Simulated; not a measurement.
**BHO (singlet): the correlation ladder at distance B1–O2 = 1.876 Å, 6-31G**

How much of the correlation energy of BHO (singlet) does each wave-function method recover here?

Program: an electronic-structure code, Gaussian basis. Level of theory: 6-31G, core rule «outside noble gas», up to 2 orbitals frozen. These are calculated values, not measurements.

The runs, in order: UHF; CCSD(T) on RHF; CCSD(T) on UHF; BCCD(T) on RHF; CISD; CCSDT(Q) on RHF; CCSDT(Q) on UHF; CCSDTQ on RHF; CASSCF and MRCISD+Q, 2 electrons in 2 orbitals; CASSCF and NEVPT2, 2 electrons in 2 orbitals; CASSCF and MRCISD+Q, 10 electrons in 9 orbitals; CASSCF and MRCISD+Q(relaxed), 10 electrons in 9 orbitals; CASSCF and NEVPT2, 10 electrons in 9 orbitals; Full CI.

22 further runs of the same task are left out: 8 for a known fault of the program, 8 that didn't finish, 6 set aside as unsound or not needed.

## (1) The system

The geometry derives from a PBE0/def2-TZVP stationary point (not a proven minimum). One bond is set to the value named and the two fragments are kept rigid.

3 atoms, charge 0, spin multiplicity 1.

Atoms are counted from 1 here; the program's logs count them from 0.

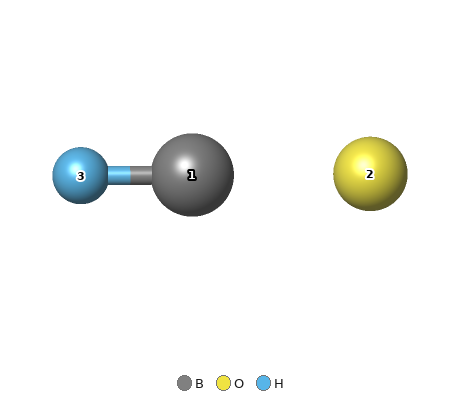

The geometry (boron grey, oxygen yellow, hydrogen blue); atoms are numbered from 1 in the order of the file.

In the tables R marks a restricted determinant and U an unrestricted one; 'valence' is the active space of 10 electrons in 9 orbitals; 'pair' is the active space of 2 electrons in 2 orbitals; energies count from the table's Hartree-Fock row.

## (2) UHF

Contents of in.yaml:

```yaml
crystal:
  periodic: [false, false, false]
  atoms:
    - {symbol: B, position_ang: [0.000000, 0.000000, 0.234431]}
    - {symbol: O, position_ang: [0.000000, 0.000000, -1.641569]}
    - {symbol: H, position_ang: [0.000000, 0.000000, 1.407138]}
basis:
  gaussian: {orbitals: 6-31G}
magnetization: {spin_polarized: true, initial_magnetization: 0}
hamiltonian: {xc: hf}
output: {orbitals: {seedname: orbitals}}
```

On the command line:

```console
$ dft run in.yaml --threads 1 --pin off --events-out ev --progress --plain --max-ram 2393MiB
```

The program printed:

```text
Functional definition: HF
  name "HF"
  cite "Fock, Z. Phys. 61, 126 (1930) doi:10.1007/BF01340294"
  parent pbe
  exchange = exact_x
  correlation = 0
233 factors; integrals over basis functions are off by at most 2.5e-4 eV
mean field evaluation 1: about -2707.7912 eV, gradient 3.9e1 eV
mean field evaluation 2: about -2707.7913 eV, gradient 3.9e1 eV
mean field evaluation 4: about -2717.1918 eV, gradient 5.5e0 eV
mean field evaluation 8: about -2717.8854 eV, gradient 1.4e-1 eV
mean field evaluation 16: about -2717.8932 eV, gradient 9.6e-1 eV
mean field evaluation 32: about -2717.9198 eV, gradient 2.0e-1 eV
mean field evaluation 64: about -2717.9417 eV, gradient 2.2e-1 eV
mean field evaluation 96: about -2718.4385 eV, gradient 4.5e0 eV
mean field evaluation 128: about -2717.8291 eV, gradient 2.7e0 eV
mean field evaluation 160: about -2712.2079 eV, gradient 4.0e0 eV
mean field evaluation 192: about -2717.8844 eV, gradient 2.0e-2 eV
mean field evaluation 224: about -2708.7589 eV, gradient 1.5e1 eV
mean field -2719.00153301 eV, -99.9214633327 hartree, gradient 2.6e-6 eV, S^2 1.261138; 12 other end points of the search recorded, 0 dependent functions left out
reference -2719.00153301 eV, -99.9214633327 hartree; 7, 7 occupied and 13, 13 virtual orbitals, 233 factors
Total energy: -2719.00153301 eV, -99.9214633327 hartree
```

Wall time 0.51 s (1 thread of Intel Xeon Platinum 8375C at 2.90GHz, shared host).

From the report: ⟨S²⟩ of the determinant 1.261 (pure singlet: 0.00). The determinant is far from a pure spin state, so its energy mixes those of several spin states (harmless only where they are near-degenerate, as at dissociation).

The unrestricted solution breaks the spin symmetry, so the restricted determinant is unstable here.

## (3) CCSD(T) on RHF

in.yaml: that of step 2 with these lines changed.

```diff
@@ -8,4 +8,3 @@
   gaussian: {orbitals: 6-31G}
-magnetization: {spin_polarized: true, initial_magnetization: 0}
-hamiltonian: {xc: hf}
-output: {orbitals: {seedname: orbitals}}
+magnetization: {spin_polarized: false}
+correlation: {method: ccsd_t, electrons: outside_noble_gas}
```

Launched as before.

The program printed (excerpt; [...] marks lines left out):

```text
Functional definition: HF
  name "HF"
  cite "Fock, Z. Phys. 61, 126 (1930) doi:10.1007/BF01340294"
  parent pbe
[...]
233 factors; integrals over basis functions are off by at most 2.5e-4 eV
[...]
mean field -2717.88440167 eV, -99.8804095133 hartree, gradient 3.1e-6 eV, S^2 0.000000; 0 other end points of the search recorded, 0 dependent functions left out; unrestricted orbitals would lower it
[...]
2 core orbitals not correlated: weight in the atoms' cores, before any rotation towards them, 1.000 or more for the frozen orbitals, at most 0.000 for the correlated occupied ones
reference -2717.88440167 eV, -99.8804095133 hartree; 5, 5 occupied and 13, 13 virtual orbitals, 233 factors
second order -5.20627187 eV of doubles, -0.00000000 eV of singles
cycle   1  -4.96731509 eV  change    2.4e-1 eV  update   2.3e-1
[...]
cycle  13  -6.29472923 eV  change    3.7e-6 eV  update   3.1e-6
perturbative correction -0.57463258 eV, -0.0211173577 hartree
Total energy: -2724.75376349 eV, -100.1328539037 hartree
```

Run time: 0.4 s. Hardware: 1 thread of Intel Xeon Platinum 8375C at 2.90GHz, shared host.

From the report: correlation -6.8694 eV; T1 0.131; largest double amplitude 0.11.

## (4) CCSD(T) on UHF

in.yaml: that of step 3 with these lines changed.

```diff
@@ -8,3 +8,3 @@
   gaussian: {orbitals: 6-31G}
-magnetization: {spin_polarized: false}
+magnetization: {spin_polarized: true, initial_magnetization: 0}
 correlation: {method: ccsd_t, electrons: outside_noble_gas}
```

Same command.

The program printed (excerpt; [...] marks lines left out):

```text
Functional definition: HF
  name "HF"
  cite "Fock, Z. Phys. 61, 126 (1930) doi:10.1007/BF01340294"
  parent pbe
[...]
233 factors; integrals over basis functions are off by at most 2.5e-4 eV
[...]
mean field -2719.00153301 eV, -99.9214633327 hartree, gradient 2.4e-6 eV, S^2 1.261138; 24 other end points of the search recorded, 0 dependent functions left out
determinant -2719.00153301 eV, -99.9214633327 hartree, with singles and doubles -2723.78509273 eV, -100.0972559099 hartree
determinant -2718.29845705 eV, -99.8956257679 hartree, with singles and doubles -2722.07951825 eV, -100.0345772039 hartree
determinant -2718.08034302 eV, -99.8876102251 hartree, with singles and doubles -2724.15067028 eV, -100.1106906373 hartree
determinant -2718.06343080 eV, -99.8869887122 hartree, with singles and doubles -2724.06339250 eV, -100.1074832379 hartree
[...]
determinant -2718.08034302 eV, -99.8876102251 hartree, with singles and doubles -2724.24530087 eV, -100.1141682471 hartree
determinant -2718.06343080 eV, -99.8869887122 hartree, with singles and doubles -2724.21116109 eV, -100.1129136333 hartree
determinant -2717.95002653 eV, -99.8828211822 hartree, with singles and doubles -2724.00926027 eV, -100.1054939152 hartree
determinant -2717.88440167 eV, -99.8804095133 hartree, with singles and doubles -2724.17913402 eV, -100.1117366603 hartree
2 core orbitals not correlated: weight in the atoms' cores, before any rotation towards them, 1.000 or more for the frozen orbitals, at most 0.000 for the correlated occupied ones
reference -2718.08034302 eV, -99.8876102251 hartree; 5, 5 occupied and 13, 13 virtual orbitals, 233 factors
second order -4.16431016 eV of doubles, -0.00000000 eV of singles
cycle   1  -6.16495676 eV  change    1.1e-6 eV  update   2.8e-6
[...]
cycle   4  -6.16493999 eV  change    3.5e-6 eV  update   7.5e-7
perturbative correction -0.46844209 eV, -0.0172149293 hartree
Total energy: -2724.71372510 eV, -100.1313825202 hartree
```

Wall time 4.1 s (1 thread of Intel Xeon Platinum 8375C at 2.90GHz, shared host).

From the report: ⟨S²⟩ of the determinant 0.676 (pure singlet: 0.00); correlation -6.6334 eV; T1 0.163; largest double amplitude 0.12. The determinant is far from a pure spin state, so its energy mixes those of several spin states (harmless only where they are near-degenerate, as at dissociation).

## (5) BCCD(T) on RHF

in.yaml: that of step 4 with these lines changed.

```diff
@@ -8,3 +8,3 @@
   gaussian: {orbitals: 6-31G}
-magnetization: {spin_polarized: true, initial_magnetization: 0}
-correlation: {method: ccsd_t, electrons: outside_noble_gas}
+magnetization: {spin_polarized: false}
+correlation: {method: bccd_t, electrons: outside_noble_gas}
```

Same command.

The program printed (excerpt; [...] marks lines left out):

```text
Functional definition: HF
  name "HF"
  cite "Fock, Z. Phys. 61, 126 (1930) doi:10.1007/BF01340294"
  parent pbe
[...]
233 factors; integrals over basis functions are off by at most 2.5e-4 eV
[...]
mean field -2717.88440167 eV, -99.8804095133 hartree, gradient 3.1e-6 eV, S^2 0.000000; 0 other end points of the search recorded, 0 dependent functions left out; unrestricted orbitals would lower it
[...]
2 core orbitals not correlated: weight in the atoms' cores, before any rotation towards them, 1.000 or more for the frozen orbitals, at most 0.000 for the correlated occupied ones
reference -2717.88440167 eV, -99.8804095133 hartree; 5, 5 occupied and 13, 13 virtual orbitals, 233 factors
second order -5.20627187 eV of doubles, -0.00000000 eV of singles
cycle   1  -5.05776378 eV  change    1.5e-1 eV  update   2.3e-1
[...]
cycle  15  -5.84495380 eV  change   -1.6e-6 eV  update   2.8e-6
perturbative correction -0.98111008 eV, -0.0360551305 hartree
Total energy: -2724.71046555 eV, -100.1312627340 hartree
```

It took 0.61 s on 1 thread of Intel Xeon Platinum 8375C at 2.90GHz, shared host.

From the report: correlation -6.8261 eV; largest double amplitude 0.11.

## (6) CISD

in.yaml: that of step 5 with these lines changed.

```diff
@@ -8,3 +8,2 @@
   gaussian: {orbitals: 6-31G}
-magnetization: {spin_polarized: false}
-correlation: {method: bccd_t, electrons: outside_noble_gas}
+correlation: {active_space: {ras: {orbitals: [5, 0, 13], electrons: 10, max_holes: 2, max_particles: 2}, fixed_orbitals: true}}
```

Launched as before.

The program printed:

```text
Functional definition: HF
  name "HF"
  cite "Fock, Z. Phys. 61, 126 (1930) doi:10.1007/BF01340294"
  parent pbe
  exchange = exact_x
  correlation = 0
233 factors; integrals over basis functions are off by at most 2.5e-4 eV
mean field evaluation 1: about -2707.7912 eV, gradient 5.6e1 eV
mean field evaluation 2: about -2707.7913 eV, gradient 5.6e1 eV
mean field evaluation 4: about -2717.1918 eV, gradient 7.8e0 eV
mean field evaluation 8: about -2717.8854 eV, gradient 2.0e-1 eV
mean field evaluation 16: about -2709.0203 eV, gradient 2.1e0 eV
mean field -2717.88440167 eV, -99.8804095133 hartree, gradient 3.1e-6 eV, S^2 0.000000; 0 other end points of the search recorded, 0 dependent functions left out
reference -2717.88440167 eV, -99.8804095133 hartree; 7, 7 occupied and 13, 13 virtual orbitals, 233 factors
state -2723.48943288 eV, -100.0863906108 hartree
Total energy: -2723.48943288 eV, -100.0863906108 hartree
```

It took 0.57 s on 1 thread of Intel Xeon Platinum 8375C at 2.90GHz, shared host.

From the report: 1,764 determinants.

## (7) CCSDT(Q) on RHF

in.yaml: that of step 6 with these lines changed.

```diff
@@ -8,2 +8,3 @@
   gaussian: {orbitals: 6-31G}
-correlation: {active_space: {ras: {orbitals: [5, 0, 13], electrons: 10, max_holes: 2, max_particles: 2}, fixed_orbitals: true}}
+magnetization: {spin_polarized: false}
+correlation: {method: ccsdt_q, electrons: outside_noble_gas}
```

Launched as before.

The program printed (excerpt; [...] marks lines left out):

```text
Functional definition: HF
  name "HF"
  cite "Fock, Z. Phys. 61, 126 (1930) doi:10.1007/BF01340294"
  parent pbe
[...]
380 factors; integrals over basis functions are off by at most 1.1e-7 eV
[...]
mean field -2717.88446316 eV, -99.8804117730 hartree, gradient 3.1e-6 eV, S^2 0.000000; 0 other end points of the search recorded, 0 dependent functions left out; unrestricted orbitals would lower it
[...]
2 core orbitals not correlated: weight in the atoms' cores, before any rotation towards them, 1.000 or more for the frozen orbitals, at most 0.000 for the correlated occupied ones
reference -2717.88446316 eV, -99.8804117730 hartree; 5, 5 occupied and 13, 13 virtual orbitals, 380 factors
second order -5.20636966 eV of doubles, -0.00000000 eV of singles
cycle   1  -4.96737111 eV  change    2.4e-1 eV  update   2.4e-1
[...]
cycle  21  -6.90477258 eV  change    7.4e-7 eV  update   6.4e-7
perturbative correction -0.43947695 eV, -0.0161504799 hartree
WARN: the results are in doubt because among natural orbitals full CI differs from the method by +0.350 eV
Total energy: -2725.22871269 eV, -100.1503079649 hartree
In doubt: among natural orbitals full CI differs from the method by +0.350 eV
```

It took 1.6 s on 1 thread of Intel Xeon Platinum 8375C at 2.90GHz, shared host.

From the report: correlation -7.3442 eV; T1 0.139; largest double amplitude 0.17. The program marks this result as in doubt; its last lines say why.

## (8) CCSDT(Q) on UHF

in.yaml: that of step 7 with these lines changed.

```diff
@@ -8,3 +8,3 @@
   gaussian: {orbitals: 6-31G}
-magnetization: {spin_polarized: false}
+magnetization: {spin_polarized: true, initial_magnetization: 0}
 correlation: {method: ccsdt_q, electrons: outside_noble_gas}
```

Same command.

The program printed (excerpt; [...] marks lines left out):

```text
Functional definition: HF
  name "HF"
  cite "Fock, Z. Phys. 61, 126 (1930) doi:10.1007/BF01340294"
  parent pbe
[...]
380 factors; integrals over basis functions are off by at most 1.1e-7 eV
[...]
mean field -2719.00158911 eV, -99.9214653942 hartree, gradient 2.6e-6 eV, S^2 1.261139; 23 other end points of the search recorded, 0 dependent functions left out
determinant -2719.00158911 eV, -99.9214653942 hartree, with singles and doubles -2723.78521833 eV, -100.0972605257 hartree
determinant -2718.29850962 eV, -99.8956276997 hartree, with singles and doubles -2722.07960111 eV, -100.0345802491 hartree
determinant -2718.08041568 eV, -99.8876128951 hartree, with singles and doubles -2724.15078125 eV, -100.1106947154 hartree
determinant -2718.06350131 eV, -99.8869913037 hartree, with singles and doubles -2724.06346150 eV, -100.1074857738 hartree
[...]
determinant -2717.95009938 eV, -99.8828238594 hartree, with singles and doubles -2724.00937301 eV, -100.1054980584 hartree
determinant -2717.88446316 eV, -99.8804117730 hartree, with singles and doubles -2724.17924177 eV, -100.1117406202 hartree
2 core orbitals not correlated: weight in the atoms' cores, before any rotation towards them, 1.000 or more for the frozen orbitals, at most 0.000 for the correlated occupied ones
reference -2718.08041568 eV, -99.8876128951 hartree; 5, 5 occupied and 13, 13 virtual orbitals, 380 factors
second order -4.16435949 eV of doubles, -0.00000000 eV of singles
cycle   1  -4.32094252 eV  change   -1.6e-1 eV  update   1.7e-1
[...]
cycle  29  -6.75437836 eV  change    7.1e-8 eV  update   2.8e-7
perturbative correction -0.39080698 eV, -0.0143618918 hartree
WARN: the results are in doubt because among natural orbitals full CI differs from the method by +0.175 eV
Total energy: -2725.22560103 eV, -100.1501936134 hartree
In doubt: among natural orbitals full CI differs from the method by +0.175 eV
```

It took 8.5 s on 1 thread of Intel Xeon Platinum 8375C at 2.90GHz, shared host.

From the report: ⟨S²⟩ of the determinant 0.676 (pure singlet: 0.00); correlation -7.1452 eV; T1 0.177; largest double amplitude 0.16. The determinant is far from a pure spin state, so its energy mixes those of several spin states (harmless only where they are near-degenerate, as at dissociation). The program marks this result as in doubt; its last lines say why.

## (9) CCSDTQ on RHF

in.yaml: that of step 8 with these lines changed.

```diff
@@ -8,3 +8,3 @@
   gaussian: {orbitals: 6-31G}
-magnetization: {spin_polarized: true, initial_magnetization: 0}
-correlation: {method: ccsdt_q, electrons: outside_noble_gas}
+magnetization: {spin_polarized: false}
+correlation: {method: ccsdtq, electrons: outside_noble_gas}
```

Same command.

The program printed (excerpt; [...] marks lines left out):

```text
Functional definition: HF
  name "HF"
  cite "Fock, Z. Phys. 61, 126 (1930) doi:10.1007/BF01340294"
  parent pbe
[...]
380 factors; integrals over basis functions are off by at most 1.1e-7 eV
[...]
mean field -2717.88446316 eV, -99.8804117730 hartree, gradient 3.1e-6 eV, S^2 0.000000; 0 other end points of the search recorded, 0 dependent functions left out; unrestricted orbitals would lower it
[...]
2 core orbitals not correlated: weight in the atoms' cores, before any rotation towards them, 1.000 or more for the frozen orbitals, at most 0.000 for the correlated occupied ones
reference -2717.88446316 eV, -99.8804117730 hartree; 5, 5 occupied and 13, 13 virtual orbitals, 380 factors
second order -5.20636966 eV of doubles, -0.00000000 eV of singles
cycle   1  -4.96737014 eV  change    2.4e-1 eV  update   2.4e-1
[...]
cycle  29  -6.93663827 eV  change   -1.6e-7 eV  update   2.7e-7
Total energy: -2724.82110143 eV, -100.1353285275 hartree
```

Wall time 23 s (1 thread of Intel Xeon Platinum 8375C at 2.90GHz, shared host).

From the report: correlation -6.9366 eV; T1 0.132; largest double amplitude 0.17.

## (10) CASSCF and MRCISD+Q, 2 electrons in 2 orbitals

in.yaml: that of step 9 with these lines changed.

```diff
@@ -8,3 +8,2 @@
   gaussian: {orbitals: 6-31G}
-magnetization: {spin_polarized: false}
-correlation: {method: ccsdtq, electrons: outside_noble_gas}
+correlation: {method: fic_mrcisd_q, electrons: outside_noble_gas, active_space: {window: {electrons: 2, orbitals: 2}}}
```

Same command.

The program printed (excerpt; [...] marks lines left out):

```text
Functional definition: HF
  name "HF"
  cite "Fock, Z. Phys. 61, 126 (1930) doi:10.1007/BF01340294"
  parent pbe
[...]
233 factors; integrals over basis functions are off by at most 2.5e-4 eV
[...]
mean field -2717.88440167 eV, -99.8804095133 hartree, gradient 3.1e-6 eV, S^2 0.000000; 0 other end points of the search recorded, 0 dependent functions left out; unrestricted orbitals would lower it
reference -2717.88440167 eV, -99.8804095133 hartree; 7, 7 occupied and 13, 13 virtual orbitals, 233 factors
state -2718.96901121 eV, -99.9202681785 hartree
contracted CI cycle   1: correlation 0.00000000 eV, 0.0000000000 hartree, residual 1.77e1 eV
contracted CI cycle   2: correlation -3.88596848 eV, -0.1428067077 hartree, residual 4.93e0 eV
contracted CI cycle   3: correlation -4.48159021 eV, -0.1646954026 hartree, residual 2.61e0 eV
contracted CI cycle   4: correlation -4.65386995 eV, -0.1710265663 hartree, residual 1.16e0 eV
contracted CI cycle   5: correlation -4.68358012 eV, -0.1721183948 hartree, residual 4.87e-1 eV
contracted CI cycle   6: correlation -4.68771676 eV, -0.1722704135 hartree, residual 1.56e-1 eV
contracted CI cycle   7: correlation -4.68823665 eV, -0.1722895193 hartree, residual 5.65e-2 eV
contracted CI cycle   8: correlation -4.68830651 eV, -0.1722920864 hartree, residual 2.54e-2 eV
contracted CI cycle   9: correlation -4.68832165 eV, -0.1722926426 hartree, residual 1.29e-2 eV
contracted CI cycle  10: correlation -4.68832556 eV, -0.1722927863 hartree, residual 6.25e-3 eV
contracted CI cycle  11: correlation -4.68832649 eV, -0.1722928205 hartree, residual 3.36e-3 eV
contracted CI cycle  12: correlation -4.68832673 eV, -0.1722928294 hartree, residual 1.13e-3 eV
contracted CI cycle  13: correlation -4.68832675 eV, -0.1722928303 hartree, residual 3.98e-4 eV
state -2718.96901121 eV, -99.9202681785 hartree; corrected -2724.46222380 eV, -100.1221400178 hartree
Total energy: -2724.46222380 eV, -100.1221400178 hartree
```

Wall time 0.69 s (1 thread of Intel Xeon Platinum 8375C at 2.90GHz, shared host).

From the report: 4 determinants; active occupations 1.89, 0.11.

## (11) CASSCF and NEVPT2, 2 electrons in 2 orbitals

in.yaml: that of step 10 with these lines changed.

```diff
@@ -8,2 +8,2 @@
   gaussian: {orbitals: 6-31G}
-correlation: {method: fic_mrcisd_q, electrons: outside_noble_gas, active_space: {window: {electrons: 2, orbitals: 2}}}
+correlation: {method: sc_nevpt2, electrons: outside_noble_gas, active_space: {window: {electrons: 2, orbitals: 2}}}
```

Same command.

The program printed:

```text
Functional definition: HF
  name "HF"
  cite "Fock, Z. Phys. 61, 126 (1930) doi:10.1007/BF01340294"
  parent pbe
  exchange = exact_x
  correlation = 0
233 factors; integrals over basis functions are off by at most 2.5e-4 eV
mean field evaluation 1: about -2707.7912 eV, gradient 5.6e1 eV
mean field evaluation 2: about -2707.7913 eV, gradient 5.6e1 eV
mean field evaluation 4: about -2717.1918 eV, gradient 7.8e0 eV
mean field evaluation 8: about -2717.8854 eV, gradient 2.0e-1 eV
mean field evaluation 16: about -2709.0203 eV, gradient 2.1e0 eV
mean field -2717.88440167 eV, -99.8804095133 hartree, gradient 3.1e-6 eV, S^2 0.000000; 0 other end points of the search recorded, 0 dependent functions left out; unrestricted orbitals would lower it
reference -2717.88440167 eV, -99.8804095133 hartree; 7, 7 occupied and 13, 13 virtual orbitals, 233 factors
state -2718.96901121 eV, -99.9202681785 hartree
state -2718.96901121 eV, -99.9202681785 hartree; corrected -2723.48971913 eV, -100.0864011305 hartree
Total energy: -2723.48971913 eV, -100.0864011305 hartree
```

Wall time 0.3 s (1 thread of Intel Xeon Platinum 8375C at 2.90GHz, shared host).

From the report: 4 determinants; active occupations 1.89, 0.11.

(Part 1 of 2 ends here.)
